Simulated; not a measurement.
# Hyperfine shifts in NaMnF3 from spin-polarised DFT

Wanted: contact shifts and dipolar anisotropies of 23Na and 19F in paramagnetic NaMnF3 at 320 K.

Calculated with an electronic-structure code; DFT, PBEsol+U, plane-wave PAW, default files (PAW set soft_2), collinear spin, scalar-relativistic.

### 1. The structure

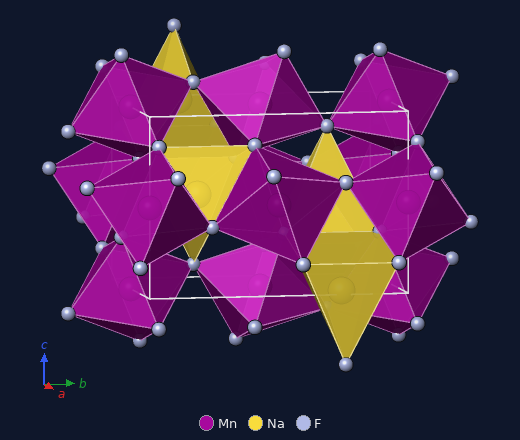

The cell as given, slightly off an axis (manganese purple, sodium yellow, fluorine light blue). Some periodic images of atoms are drawn too.

The cell is an entry of the Crystallography Open Database; it need not be the form that is stable at ambient conditions. The atoms were relaxed beforehand at this level of theory at fixed cell, with all moments parallel.

### 2. All moments parallel

The hyperfine field is read from the state with all Mn moments parallel, which stands for the saturated paramagnet. A Hubbard U holds the open shell closer to the ion than the plain functional does, which changes how much spin reaches the ligands.

Contents of input.yaml:

```yaml
crystal:
  lattice:
    - [5.747, 0.0, 0.0]
    - [0.0, 8.004, 0.0]
    - [0.0, 0.0, 5.548]
  atoms:
    - { symbol: Mn, position: [0.5, 0.0, 0.0], spin: 5.0 }
    - { symbol: Mn, position: [0.0, 0.0, 0.5], spin: 5.0 }
    - { symbol: Mn, position: [0.0, 0.5, 0.5], spin: 5.0 }
    - { symbol: Mn, position: [0.5, 0.5, 0.0], spin: 5.0 }
    - { symbol: Na, position: [0.9421993701, 0.75, 1.0165978201] }
    - { symbol: Na, position: [0.5578006299, 0.25, 0.5165978201] }
    - { symbol: Na, position: [0.4421993701, 0.75, 0.4834021799] }
    - { symbol: Na, position: [0.0578006299, 0.25, -0.0165978201] }
    - { symbol: F, position: [0.1957515276, 0.9352888635, 0.1917567523] }
    - { symbol: F, position: [0.3042484724, 0.0647111365, 0.6917567523] }
    - { symbol: F, position: [0.6957515276, 0.5647111365, 0.3082432477] }
    - { symbol: F, position: [0.8042484724, 0.4352888635, 0.8082432477] }
    - { symbol: F, position: [0.8042484724, 0.0647111365, 0.8082432477] }
    - { symbol: F, position: [0.6957515276, 0.9352888635, 0.3082432477] }
    - { symbol: F, position: [0.3042484724, 0.4352888635, 0.6917567523] }
    - { symbol: F, position: [0.1957515276, 0.5647111365, 0.1917567523] }
    - { symbol: F, position: [0.5562400482, 0.75, 0.8780949887] }
    - { symbol: F, position: [0.9437599518, 0.25, 0.3780949887] }
    - { symbol: F, position: [0.0562400482, 0.75, 0.6219050113] }
    - { symbol: F, position: [0.4437599518, 0.25, 0.1219050113] }
magnetization:
  spin_polarized: true
kpoints:
  mp_grid: { grid: [4, 3, 4] }
scf:
  lower_state_search: "off"
  occupations: { method: fermi_dirac, width: 0.02 }
hamiltonian:
  xc: pbesol
  hubbard: [{ species: Mn, l: d, u_eff: 3.9 }]
output:
  efg:
    contact_densities: true
    quadrupole_moments_barn: { Mn: 0.33, Na: 0.104 }
  forces: false
  write_density: true
  write_potential: true
  elf: true
  volumetric_format: npy
```

The run is started by

```bash
dft run input.yaml --threads 4 --pin off --max-ram 16384MiB --backend cpu --events-out ev --progress --plain --runs-dir out
```

Numbers of over 12 decimals in the logs are rounded to 6 here.

Output:

```text
[a pick of lines, long numbers rounded; other set-up, energy and force rows are left out]
Functional definition: PBEsol
Crystal: 20 atoms, lattice volume = 255.202 Å³
Basis set: ecut = 420 eV, 5003 PW (Γ)
Symmetry: 8 space group operations
Magnetic group: BNS 62.441 (UNI 539), of the structure as read, at distance tolerance 6.3e-5 Å
k-points: 18 of 48
Functional: x = pbesol(κ = 0.804, μ = 0.123457), c = pbesol(β = 0.046)
SCF iter   1: F=—  HF=-31058.305480 eV  |F-HF|=—  |Δ(HF+E_count)|=         —  Δρ=4.53e-1 (↑1.86e-1 ↓4.53e-1)  dr2=9.62e2  dr2_m=6.03e1  M=6.911 μB ∫|m|=6.911 μB  β_m=0.30  ethr=3.10e-3  ⟨swp⟩=5.2  Hψ=14851  notcnv=0  defer=118
preconditioner: auto → Kerker (q_TF=auto, 2.574 Å⁻¹)  [metal: Δε(μ)=0.002 eV  Ē_g=16.954 eV  σ=0.020 eV  W_gap=0.03  n_scr=66 (ndim 8)  ℏωp=27.5 eV  f_vac=0.006  D(μ)=46.74/eV (n_scr^D=826)]
SCF iter   2: F=—  HF=-31002.025709 eV  |F-HF|=—  |Δ(HF+E_count)|=    5.63e1  Δρ=6.59e-2 (↑6.59e-2 ↓6.25e-2)  dr2=2.06e1  dr2_m=2.31e-1  M=20.000 μB ∫|m|=20.001 μB  β_m=0.30  ethr=3.10e-3  ⟨swp⟩=4.9  Hψ=12380  notcnv=0  defer=583
preconditioner: auto → Resta (q_TF=auto, 2.574 Å⁻¹)  ε∞=3.1  [insulator: Δε(μ)=1.606 eV  Ē_g=19.098 eV  σ=0.020 eV  W_gap=1.00  n_scr=66 (ndim 8)  ℏωp=27.5 eV  f_vac=0.003  D(μ)=0.00/eV (n_scr^D=0)  ε∞_Penn≈3.1]
SCF iter   3: F=—  HF=-30997.222329 eV  |F-HF|=—  |Δ(HF+E_count)|=    4.80e0  Δρ=3.70e-2 (↑3.28e-2 ↓3.70e-2)  dr2=6.47e0  dr2_m=1.91e-1  M=20.000 μB ∫|m|=20.001 μB  β_m=0.30  ethr=3.10e-3  ⟨swp⟩=3.0  Hψ=9044  notcnv=0  defer=575
SCF iter   4: F=—  HF=-30996.392908 eV  |F-HF|=—  |Δ(HF+E_count)|=   8.29e-1  Δρ=2.18e-2 (↑1.68e-2 ↓2.18e-2)  dr2=2.11e0  dr2_m=1.94e-1  M=20.000 μB ∫|m|=20.002 μB  β_m=0.47  ethr=3.10e-3  ⟨swp⟩=3.2  Hψ=8100  notcnv=0  defer=567
SCF iter   5: F=—  HF=-30996.944495 eV  |F-HF|=—  |Δ(HF+E_count)|=   5.52e-1  Δρ=7.85e-3 (↑6.21e-3 ↓7.85e-3)  dr2=3.65e-1  dr2_m=3.87e-2  M=20.000 μB ∫|m|=20.004 μB  β_m=0.66  ethr=1.17e-3  ⟨swp⟩=3.2  Hψ=8179  notcnv=0  defer=570
SCF iter   6: F=—  HF=-30997.108578 eV  |F-HF|=—  |Δ(HF+E_count)|=   1.64e-1  Δρ=2.63e-3 (↑2.63e-3 ↓1.95e-3)  dr2=3.38e-2  dr2_m=1.13e-3  M=20.000 μB ∫|m|=20.006 μB  β_m=0.69  ethr=2.03e-4  ⟨swp⟩=3.4  Hψ=8053  notcnv=0  defer=570
SCF iter   7: F=—  HF=-30997.107389 eV  |F-HF|=—  |Δ(HF+E_count)|=   1.19e-3  Δρ=7.78e-4 (↑7.45e-4 ↓7.78e-4)  dr2=5.44e-3  dr2_m=3.20e-5  M=20.000 μB ∫|m|=20.006 μB  β_m=0.71  ethr=1.88e-5  ⟨swp⟩=3.0  Hψ=7198  notcnv=0  defer=567
SCF iter   8: F=—  HF=-30997.108869 eV  |F-HF|=—  |Δ(HF+E_count)|=   1.48e-3  Δρ=2.45e-4 (↑2.45e-4 ↓2.36e-4)  dr2=5.79e-4  dr2_m=1.35e-6  M=20.000 μB ∫|m|=20.006 μB  β_m=0.86  ethr=3.02e-6  ⟨swp⟩=2.4  Hψ=6182  notcnv=0  defer=567
SCF iter   9: F=—  HF=-30997.109506 eV  |F-HF|=—  |Δ(HF+E_count)|=   6.37e-4  Δρ=1.01e-4 (↑1.00e-4 ↓1.01e-4)  dr2=7.53e-5  dr2_m=8.02e-8  M=20.000 μB ∫|m|=20.006 μB  β_m=0.80  ethr=3.22e-7  ⟨swp⟩=2.0  Hψ=7069  notcnv=0  defer=567
SCF iter  10: F=—  HF=-30997.109486 eV  |F-HF|=—  |Δ(HF+E_count)|=   2.00e-5  Δρ=5.30e-5 (↑5.30e-5 ↓4.02e-5)  dr2=1.16e-5  dr2_m=8.02e-7  M=20.000 μB ∫|m|=20.006 μB  β_m=0.76  ethr=4.18e-8  ⟨swp⟩=2.0  Hψ=7276  notcnv=0  defer=567
SCF iter  11: F=—  HF=-30997.109486 eV  |F-HF|=—  |Δ(HF+E_count)|=   5.53e-7  Δρ=2.17e-5 (↑2.17e-5 ↓1.44e-5)  dr2=1.82e-6  dr2_m=1.70e-7  M=20.000 μB ∫|m|=20.006 μB  β_m=0.78  ethr=6.45e-9  ⟨swp⟩=2.0  Hψ=6258  notcnv=0  defer=567
SCF iter  12: F=—  HF=-30997.109487 eV  |F-HF|=—  |Δ(HF+E_count)|=   6.35e-7  Δρ=6.55e-6 (↑6.55e-6 ↓6.05e-6)  dr2=3.13e-7  dr2_m=5.47e-9  M=20.000 μB ∫|m|=20.006 μB  β_m=0.83  ethr=1.01e-9  ⟨swp⟩=2.0  Hψ=6232  notcnv=0  defer=567
SCF iter  13: F=-30997.109487 eV  HF=-30997.109487 eV  |F-HF|=7.12e-9  |Δ(HF+E_count)|=   2.34e-7  Δρ=3.15e-6 (↑3.15e-6 ↓2.11e-6)  dr2=5.23e-8  dr2_m=2.06e-9  M=20.000 μB ∫|m|=20.006 μB  ethr=5.56e-11  ⟨swp⟩=9.6  Hψ=16048  notcnv=0
SCF 1 converged in 13 iterations: F = -30997.109487 eV  dr2 = 5.23e-8
SCF converged after 13 iterations
Magnetization: 20.0000 μB (100.0000 up, 80.0000 down)
Absolute magnetization: 20.0056 μB (∫|ρ↑−ρ↓|, with the PAW one-centre terms)
Per-site moments (μB) at R_I (Å): [(4.224538, 0.870892), (4.224538, 0.870892), (4.224538, 0.870892), (4.224538, 0.870892), (0.000506736, 0.942864), (0.000506736, 0.942864), (0.000506736, 0.942864), (0.000506736, 0.942864), (0.050928, 0.870892), (0.050928, 0.870892), (0.050928, 0.870892), (0.050928, 0.870892), (0.050928, 0.870892), (0.050928, 0.870892), (0.050928, 0.870892), (0.050928, 0.870892), (0.049379, 0.881427), (0.049379, 0.881427), (0.049379, 0.881427), (0.049379, 0.881427)]
Free energy (F): -30997.109487 eV
Fermi energy:    6.543553 eV
--- PAW observables at the nuclei: V_zz in 10²¹ V/m², potentials from the cell's mean, atoms counted from 1 ---
  atom   1  Mn V_zz =    +1.109479   η = 0.0657   by run symmetry: allowed   C_q = +8.8529 MHz
            electrostatic potential = -3025.081418 V   contact ρ = 87570.635654 e/Å³   contact ρ_s (e/Å³): all electrons -4.735861, valence +5.355501
  atom   2  Mn V_zz =    +1.109479   η = 0.0657   by run symmetry: allowed   C_q = +8.8529 MHz
            electrostatic potential = -3025.081418 V   contact ρ = 87570.635654 e/Å³   contact ρ_s (e/Å³): all electrons -4.735861, valence +5.355501
  atom   3  Mn V_zz =    +1.109479   η = 0.0657   by run symmetry: allowed   C_q = +8.8529 MHz
            electrostatic potential = -3025.081418 V   contact ρ = 87570.635654 e/Å³   contact ρ_s (e/Å³): all electrons -4.735861, valence +5.355501
  atom   4  Mn V_zz =    +1.109479   η = 0.0657   by run symmetry: allowed   C_q = +8.8529 MHz
            electrostatic potential = -3025.081418 V   contact ρ = 87570.635654 e/Å³   contact ρ_s (e/Å³): all electrons -4.735861, valence +5.355501
  atom   5  Na V_zz =    -0.709495   η = 0.5228   by run symmetry: allowed   C_q = -1.7842 MHz
            electrostatic potential = -977.803459 V   contact ρ = 5875.700670 e/Å³   contact ρ_s (e/Å³): all electrons +0.006965, valence +0.007170
  atom   6  Na V_zz =    -0.709495   η = 0.5228   by run symmetry: allowed   C_q = -1.7842 MHz
            electrostatic potential = -977.803459 V   contact ρ = 5875.700670 e/Å³   contact ρ_s (e/Å³): all electrons +0.006965, valence +0.007170
  atom   7  Na V_zz =    -0.709495   η = 0.5228   by run symmetry: allowed   C_q = -1.7842 MHz
            electrostatic potential = -977.803459 V   contact ρ = 5875.700670 e/Å³   contact ρ_s (e/Å³): all electrons +0.006965, valence +0.007170
  atom   8  Na V_zz =    -0.709495   η = 0.5228   by run symmetry: allowed   C_q = -1.7842 MHz
            electrostatic potential = -977.803459 V   contact ρ = 5875.700670 e/Å³   contact ρ_s (e/Å³): all electrons +0.006965, valence +0.007170
  atom   9  F  V_zz =    +5.626528   η = 0.1495   by run symmetry: allowed
            electrostatic potential = -735.984605 V   contact ρ = 3109.052772 e/Å³   contact ρ_s (e/Å³): all electrons +0.809990, valence +0.943102
  atom  10  F  V_zz =    +5.626528   η = 0.1495   by run symmetry: allowed
            electrostatic potential = -735.984605 V   contact ρ = 3109.052772 e/Å³   contact ρ_s (e/Å³): all electrons +0.809990, valence +0.943102
  atom  11  F  V_zz =    +5.626528   η = 0.1495   by run symmetry: allowed
            electrostatic potential = -735.984605 V   contact ρ = 3109.052772 e/Å³   contact ρ_s (e/Å³): all electrons +0.809990, valence +0.943102
  atom  12  F  V_zz =    +5.626528   η = 0.1495   by run symmetry: allowed
            electrostatic potential = -735.984605 V   contact ρ = 3109.052772 e/Å³   contact ρ_s (e/Å³): all electrons +0.809990, valence +0.943102
  atom  13  F  V_zz =    +5.626528   η = 0.1495   by run symmetry: allowed
            electrostatic potential = -735.984605 V   contact ρ = 3109.052772 e/Å³   contact ρ_s (e/Å³): all electrons +0.809990, valence +0.943102
  atom  14  F  V_zz =    +5.626528   η = 0.1495   by run symmetry: allowed
            electrostatic potential = -735.984605 V   contact ρ = 3109.052772 e/Å³   contact ρ_s (e/Å³): all electrons +0.809990, valence +0.943102
  atom  15  F  V_zz =    +5.626528   η = 0.1495   by run symmetry: allowed
            electrostatic potential = -735.984605 V   contact ρ = 3109.052772 e/Å³   contact ρ_s (e/Å³): all electrons +0.809990, valence +0.943102
  atom  16  F  V_zz =    +5.626528   η = 0.1495   by run symmetry: allowed
            electrostatic potential = -735.984605 V   contact ρ = 3109.052772 e/Å³   contact ρ_s (e/Å³): all electrons +0.809990, valence +0.943102
  atom  17  F  V_zz =    +5.292709   η = 0.2134   by run symmetry: allowed
            electrostatic potential = -736.027400 V   contact ρ = 3109.026649 e/Å³   contact ρ_s (e/Å³): all electrons +0.790306, valence +0.919109
  atom  18  F  V_zz =    +5.292709   η = 0.2134   by run symmetry: allowed
            electrostatic potential = -736.027400 V   contact ρ = 3109.026649 e/Å³   contact ρ_s (e/Å³): all electrons +0.790306, valence +0.919109
  atom  19  F  V_zz =    +5.292709   η = 0.2134   by run symmetry: allowed
            electrostatic potential = -736.027400 V   contact ρ = 3109.026649 e/Å³   contact ρ_s (e/Å³): all electrons +0.790306, valence +0.919109
  atom  20  F  V_zz =    +5.292709   η = 0.2134   by run symmetry: allowed
            electrostatic potential = -736.027400 V   contact ρ = 3109.026649 e/Å³   contact ρ_s (e/Å³): all electrons +0.790306, valence +0.919109
--- Band table (eV; the first three rows and the last of 36) ---
  k-point 0 ↑: bands = ["-74.6956", "-74.6955", "-74.6955", "-74.6954", "-44.5284", "-44.5284", "-44.5282", "-44.5274", "-43.6012", "-43.6005", "-43.5996", "-43.5986", "-43.5888", "-43.5888", "-43.5881", "-43.5875", "-43.5821", "-43.5815", "-43.5814", "-43.5811", "-17.5603", "-17.5257", "-17.3919", "-17.3888", "-17.3816", "-17.3497", "-17.2083", "-17.2030", "-17.1941", "-17.1662", "-17.1011", "-17.0882", "-16.6177",  [...]
  k-point 1 ↑: bands = ["-74.6955", "-74.6955", "-74.6955", "-74.6954", "-44.5284", "-44.5283", "-44.5282", "-44.5277", "-43.6011", "-43.6006", "-43.5994", "-43.5987", "-43.5887", "-43.5887", "-43.5879", "-43.5874", "-43.5821", "-43.5816", "-43.5816", "-43.5813", "-17.5456", "-17.4835", "-17.4565", "-17.3831", "-17.3194", "-17.3159", "-17.2676", "-17.2594", "-17.1779", "-17.1634", "-17.1329", "-17.1009", "-16.6147",  [...]
  k-point 2 ↑: bands = ["-74.6955", "-74.6955", "-74.6954", "-74.6954", "-44.5283", "-44.5283", "-44.5281", "-44.5281", "-43.6009", "-43.6009", "-43.5990", "-43.5990", "-43.5885", "-43.5885", "-43.5876", "-43.5876", "-43.5820", "-43.5820", "-43.5816", "-43.5816", "-17.5084", "-17.5084", "-17.3790", "-17.3790", "-17.3526", "-17.3526", "-17.2501", "-17.2501", "-17.2051", "-17.2051", "-17.1309", "-17.1309", "-16.6061",  [...]
  k-point 17 ↓: bands = ["-69.6305", "-69.6305", "-69.6305", "-69.6305", "-44.5273", "-44.5273", "-44.5268", "-44.5268", "-38.6286", "-38.6286", "-38.6270", "-38.6270", "-38.6152", "-38.6152", "-38.6142", "-38.6142", "-38.6045", "-38.6045", "-38.6043", "-38.6043", "-17.4190", "-17.4190", "-17.3338", "-17.3338", "-17.1646", "-17.1646", "-17.1407", "-17.1407", "-17.0248", "-17.0248", "-16.9795", "-16.9795", "-16.5945", [...]
Occupation matrices written to <dir>
```

Wall time 37 s (4 threads of Arm Neoverse V1, shared host); peak memory 1.5 GiB.

The cell holds 20.00 μB on 4 Mn, so S = 2.50. The contact field is B = (2μ₀/3) μB ρ_s, 7.769 T for 1 e/Å³, and A_iso = γB/(2πS) sums over all ions. The valence part leaves out the polarisation of the shells that the files keep in the core (H has none; for Li and Na most or all inner electrons count as valence):

| site | atom | atoms in cell | links to Mn | field (T) | valence part (T) | A_iso (MHz) |
| --- | --- | --- | --- | --- | --- | --- |
| Na | 5 | 4 | 8 Mn through links of 79 to 88° (6), 90 to 92° (4), 99 to 105° (4) and 118° (2) | 0.0541 | 0.0557 | 0.244 |
| F(1) | 9 | 8 | bonded to 2 Mn at 2.11 Å | 6.29 | 7.33 | 101 |
| F(2) | 17 | 4 | bonded to 2 Mn at 2.14 Å | 6.14 | 7.14 | 98.4 |

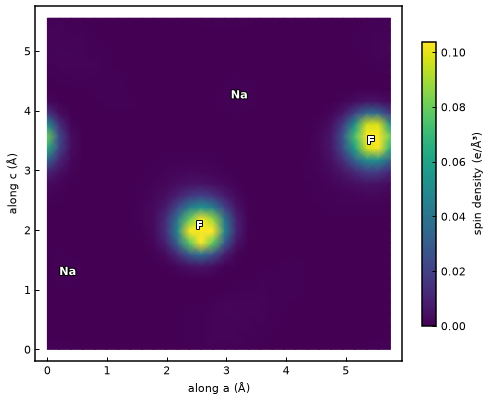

Spin density in the ac plane at fractional y = 0.250, with atoms of Na and F within 0.2 Å of it. The map starts off the cell's origin, so that atoms lie inside it.

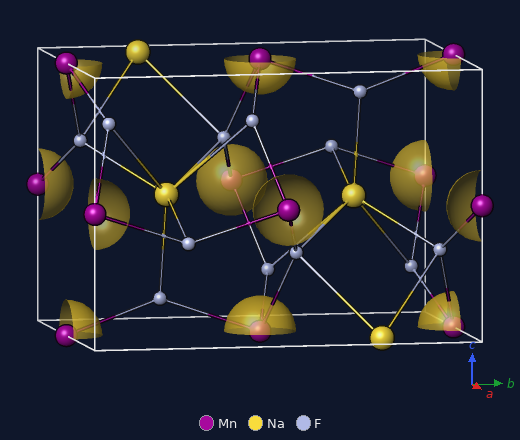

Surface of spin density = 0.65 e/Å³, which holds about 70 % of the integral of its size.

[end of part 1 of 2]

[Logs are printed without paths, hosts, clocks, repeated set-up lines and the standing remarks that a program may print on its own settings, such as how far it seeks lower states.]

[Hosts, paths, dates, database ids (printed as entryN), source tags and the programs' standing remarks are cut or masked in the printed files.]
